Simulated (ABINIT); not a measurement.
## Positron calculation of ZnAu (part 1 of 2)

System: ZnAu (Pm-3m, 2 atoms in the cell).
Method: Kohn-Sham DFT of a periodic cell, PBEsol, JTH PAW PBE v2.0, no spin polarisation (ABINIT 10.8.3).

The structure derives from an entry of the Crystallography Open Database.

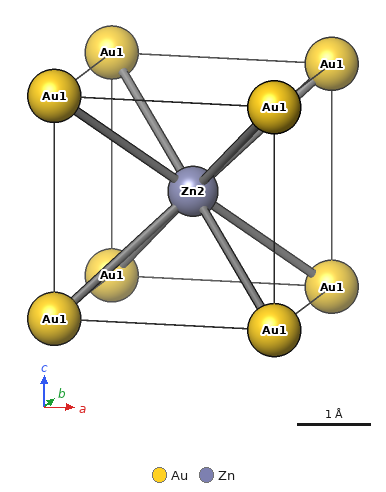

Fig. 1: The structure (ball-and-stick view of the cell of the calculation, seen slightly off an axis; atoms are numbered from 1 in the order of the input). An atom can appear more than once, as a periodic image.

## The input
```
# Datasets
ndtset 2

# Pseudopotentials
pp_dirpath "./"
pseudos "Au.GGA_PBE-JTH.xml, Zn.GGA_PBE-JTH.xml"

# Structure
acell 5.9469681142 5.9469681142 5.9469681142
rprim
     1.0000000000     0.0000000000     0.0000000000
     0.0000000000     1.0000000000     0.0000000000
     0.0000000000     0.0000000000     1.0000000000
ntypat 2
znucl 79 30
natom 2
typat 1 2
xred
            0.0            0.0            0.0
            1/2            1/2            1/2

# Plane-wave basis
ecut 435.382180 eV
pawecutdg 32.0

# Exchange and correlation
ixc -116133

# SCF cycle
nstep 80

# Output
iomode 3
prteig 0
prtebands 0
prtwf 0

# Dataset 1: electrons
kptopt1 1
ngkpt1 6 6 6
nshiftk1 1
shiftk1 0.0 0.0 0.0
nband1 16
occopt1 3
tsmear1 0.1 eV
tolvrs1 1.0e-10
prtden1 1

# Dataset 2: positron in the electrons' density
positron2 1
ixcpositron2 11
getden2 1
kptopt2 0
nkpt2 1
kpt2 0.0 0.0 0.0
nband2 1
occopt2 2
occ2 1.0
posocc2 1.0
toldfe2 1.0e-7
nline2 10
nnsclo2 2
optforces2 0
optstress2 0
prtden2 0
```

Hardware: 1 thread of Intel Xeon (Granite Rapids), 64 GiB of memory available, shared host.

Command:
```bash
abinit run.abi > log 2>&1
```

## What the program printed
```
.Version 10.8.3 of ABINIT
 DATASET    1 : space group Pm -3 m (#221); Bravais cP (primitive cubic)
================================================================================
 Values of the parameters that define the memory need for DATASET  1.
     intxc =       0    ionmov =       0      iscf =      17    lmnmax =      18
     lnmax =       6     mgfft =      24  mpssoang =       3    mqgrid =    3001
     natom =       2  nloc_mem =       2    nspden =       1   nspinor =       1
    nsppol =       1      nsym =      48    n1xccc =       1    ntypat =       2
    occopt =       3   xclevel =       2
       mpw =         655          nfft =       13824          nkpt =          20
 PAW method is used; the additional fine FFT grid is defined by:
   mgfftf=        32    nfftf =     32768
================================================================================
================================================================================

 DATASET    2 : space group Pm -3 m (#221); Bravais cP (primitive cubic)
================================================================================
 Values of the parameters that define the memory need for DATASET  2.
     intxc =       0    ionmov =       0      iscf =      17    lmnmax =      18
     lnmax =       6     mgfft =      24  mpssoang =       3    mqgrid =    3001
     natom =       2  nloc_mem =       2    nspden =       1   nspinor =       1
    nsppol =       1      nsym =      48    n1xccc =       1    ntypat =       2
    occopt =       2   xclevel =       2
       mpw =         310          nfft =       13824          nkpt =           1
 PAW method is used; the additional fine FFT grid is defined by:
   mgfftf=        32    nfftf =     32768
================================================================================
================================================================================

--------------------------------------------------------------------------------
------------- Echo of variables that govern the present computation ------------
--------------------------------------------------------------------------------
 -outvars: echo values of preprocessed input variables --------
            acell      5.9469681142E+00  5.9469681142E+00  5.9469681142E+00 Bohr
              amu      1.96966540E+02  6.53900000E+01
             ecut      1.60000000E+01 Hartree
           getden1          0
           getden2          1
              ixc     -116133
      ixcpositron1          1
      ixcpositron2         11
           jdtset        1    2
           kptopt1          1
           kptopt2          0
         kptrlatt        6    0    0      0    6    0      0    0    6
          kptrlen1     3.56818087E+01
          kptrlen2     3.00000000E+01
            natom           2
            nband1         16
            nband2          1
           ndtset           2
            ngfft          24      24      24
          ngfftdg          32      32      32
             nkpt1         20
             nkpt2          1
            nline1          4
            nline2         10
           nnsclo1          0
           nnsclo2          2
            nstep          80
             nsym          48
           ntypat           2
           occopt1          3
           occopt2          2
        optforces1          2
        optforces2          0
        optstress1          1
        optstress2          0
        pawecutdg      3.20000000E+01 Hartree
         positron1          0
         positron2          1
           prtden1          1
           prtden2          0
        prtebands           0
           prteig           0
            prtwf           0
           shiftk1     0.00000000E+00  0.00000000E+00  0.00000000E+00
           shiftk2     5.00000000E-01  5.00000000E-01  5.00000000E-01
          spgroup         221
           toldfe1     0.00000000E+00 Hartree
           toldfe2     1.00000000E-07 Hartree
           tolvrs1     1.00000000E-10
           tolvrs2     0.00000000E+00
           tsmear1     3.67493222E-03 Hartree
           tsmear2     1.00000000E-02 Hartree
            typat      1  2
           useylm           1
           xangst      0.0000000000E+00  0.0000000000E+00  0.0000000000E+00
                       1.5734999989E+00  1.5734999989E+00  1.5734999989E+00
            xcart      0.0000000000E+00  0.0000000000E+00  0.0000000000E+00
                       2.9734840571E+00  2.9734840571E+00  2.9734840571E+00
             xred      0.0000000000E+00  0.0000000000E+00  0.0000000000E+00
                       5.0000000000E-01  5.0000000000E-01  5.0000000000E-01
            znucl       79.00000   30.00000

================================================================================

 chkinp: Checking input parameters for consistency, jdtset=   1.

 chkinp: Checking input parameters for consistency, jdtset=   2.

================================================================================
== DATASET  1 ==================================================================

--- !DatasetInfo
iteration_state: {dtset: 1, }
dimensions: {natom: 2, nkpt: 20, mband: 16, nsppol: 1, nspinor: 1, nspden: 1, mpw: 655, }
cutoff_energies: {ecut:  16.0, pawecutdg:  32.0, }
electrons: {nelect:   2.30000000E+01, charge:   0.00000000E+00, occopt:   3.00000000E+00, tsmear:   3.67493222E-03, }
meta: {optdriver: 0, ionmov: 0, optcell: 0, iscf: 17, paral_kgb: 0, }
...

 Real(R)+Recip(G) space primitive vectors, cartesian coordinates (Bohr,Bohr^-1):
 R(1)=  5.9469681  0.0000000  0.0000000  G(1)=  0.1681529  0.0000000  0.0000000
 R(2)=  0.0000000  5.9469681  0.0000000  G(2)=  0.0000000  0.1681529  0.0000000
 R(3)=  0.0000000  0.0000000  5.9469681  G(3)=  0.0000000  0.0000000  0.1681529
 Unit cell volume ucvol=  2.1032303E+02 bohr^3
 Angles (23,13,12)=  9.00000000E+01  9.00000000E+01  9.00000000E+01 degrees

 Coarse grid specifications (used for wave-functions):

 getcut: wavevector=  0.0000  0.0000  0.0000  ngfft=  24  24  24
         ecut(hartree)=     16.000   => boxcut(ratio)=   2.24125

 getcut : COMMENT -
  Note that boxcut > 2.2 ; recall that boxcut=Gcut(box)/Gcut(sphere) = 2
  is sufficient for exact treatment of convolution.
  Such a large boxcut is a waste : you could raise ecut
  e.g. ecut=   20.092826 Hartrees makes boxcut=2

 Fine grid specifications (used for densities):

 getcut: wavevector=  0.0000  0.0000  0.0000  ngfft=  32  32  32
         ecut(hartree)=     32.000   => boxcut(ratio)=   2.11307

--- Pseudopotential description ------------------------------------------------
- pspini: atom type   1  psp file is ./Au.GGA_PBE-JTH.xml
 Pseudopotential format is: paw10
 basis_size (lnmax)=  6 (lmn_size= 18), orbitals=   0   0   1   1   2   2
 Spheres core radius: rc_sph= 2.50869560
 Shapefunction is SIN type: shapef(r)=[sin(pi*r/rshp)/(pi*r/rshp)]**2
 Radius for shape functions =  2.26305713
 Compensation charge density is not taken into account in XC energy/potential

- pspini: atom type   2  psp file is ./Zn.GGA_PBE-JTH.xml
 Pseudopotential format is: paw10
 basis_size (lnmax)=  6 (lmn_size= 18), orbitals=   0   0   1   1   2   2
 Spheres core radius: rc_sph= 2.30769763
 Shapefunction is SIN type: shapef(r)=[sin(pi*r/rshp)/(pi*r/rshp)]**2
 Radius for shape functions =  1.80965103
 Compensation charge density is not taken into account in XC energy/potential

   9.99277798E+02                                ecore*ucvol(ha*bohr**3)
--------------------------------------------------------------------------------

================================================================================

--- !BeginCycle
iteration_state: {dtset: 1, }
solver: {iscf: 17, nstep: 80, nline: 4, wfoptalg: 10, }
tolerances: {tolvrs: 1.00E-10, }
...

     iter   Etot(hartree)      deltaE(h)  residm     nres2
 ETOT  1  -98.260238867216    -9.826E+01 1.232E+00 1.078E+01
 ETOT  2  -98.555763948510    -2.955E-01 2.088E-01 6.299E+00
 ETOT  3  -98.491528125684     6.424E-02 3.276E-01 1.692E+00
 ETOT  4  -98.511407756824    -1.988E-02 3.443E-02 4.794E-01
 ETOT  5  -98.515782538523    -4.375E-03 4.042E-02 4.460E-01
 ETOT  6  -98.519180243935    -3.398E-03 1.005E-02 8.923E-01
 ETOT  7  -98.514486324634     4.694E-03 1.077E-02 1.292E-01
 ETOT  8  -98.515198152726    -7.118E-04 5.973E-03 1.753E-01
 ETOT  9  -98.514650146876     5.480E-04 3.975E-03 5.191E-02
 ETOT 10  -98.514278545350     3.716E-04 3.662E-03 3.575E-03
[... 43 further cycles ...]
 ETOT 54  -98.514415041351     4.110E-07 3.189E-07 1.139E-05
 ETOT 55  -98.514415056707    -1.536E-08 8.080E-08 5.951E-06
 ETOT 56  -98.514415070517    -1.381E-08 5.831E-08 5.925E-06
 ETOT 57  -98.514415049253     2.126E-08 9.620E-08 1.578E-07
 ETOT 58  -98.514415063542    -1.429E-08 6.619E-08 2.103E-06
 ETOT 59  -98.514415053047     1.050E-08 7.679E-08 1.447E-07
 ETOT 60  -98.514415053602    -5.556E-10 9.297E-08 2.339E-09
 ETOT 61  -98.514415054130    -5.277E-10 5.047E-08 4.887E-08
 ETOT 62  -98.514415054041     8.870E-11 1.614E-08 6.996E-09
 ETOT 63  -98.514415054012     2.954E-11 4.218E-08 2.682E-11

 At SCF step   63       nres2   =  2.68E-11 < tolvrs=  1.00E-10 =>converged.

 Cartesian components of stress tensor (hartree/bohr^3)
  sigma(1 1)=  8.30644330E-05  sigma(3 2)=  0.00000000E+00
  sigma(2 2)=  8.30644330E-05  sigma(3 1)=  0.00000000E+00
  sigma(3 3)=  8.30644330E-05  sigma(2 1)=  0.00000000E+00

--- !ResultsGS
iteration_state: {dtset: 1, }
comment   : Summary of ground state results
lattice_vectors:
- [  5.9469681,   0.0000000,   0.0000000, ]
- [  0.0000000,   5.9469681,   0.0000000, ]
- [  0.0000000,   0.0000000,   5.9469681, ]
lattice_lengths: [   5.94697,    5.94697,    5.94697, ]
lattice_angles: [ 90.000,  90.000,  90.000, ] # degrees, (23, 13, 12)
lattice_volume:   2.1032303E+02
convergence: {deltae:  2.954E-11, res2:  2.682E-11, residm:  4.218E-08, diffor: null, }
etotal    :  -9.85144151E+01
entropy   :   0.00000000E+00
fermie    :   3.53485870E-01
cartesian_stress_tensor: # hartree/bohr^3
- [  8.30644330E-05,   0.00000000E+00,   0.00000000E+00, ]
- [  0.00000000E+00,   8.30644330E-05,   0.00000000E+00, ]
- [  0.00000000E+00,   0.00000000E+00,   8.30644330E-05, ]
pressure_GPa:  -2.4438E+00
xred      :
- [  0.0000E+00,   0.0000E+00,   0.0000E+00, Au]
- [  5.0000E-01,   5.0000E-01,   5.0000E-01, Zn]
cartesian_forces: # hartree/bohr
- [ -0.00000000E+00,  -0.00000000E+00,  -0.00000000E+00, ]
- [ -0.00000000E+00,  -0.00000000E+00,  -0.00000000E+00, ]
force_length_stats: {min:   0.00000000E+00, max:   0.00000000E+00, mean:   0.00000000E+00, }
...

 Integrated electronic density in atomic spheres:
 ------------------------------------------------
 Atom  Sphere_radius  Integrated_density
    1        2.50870          9.55121232
    2        2.30770         10.76051162

================================================================================

 ----iterations are completed or convergence reached----
```
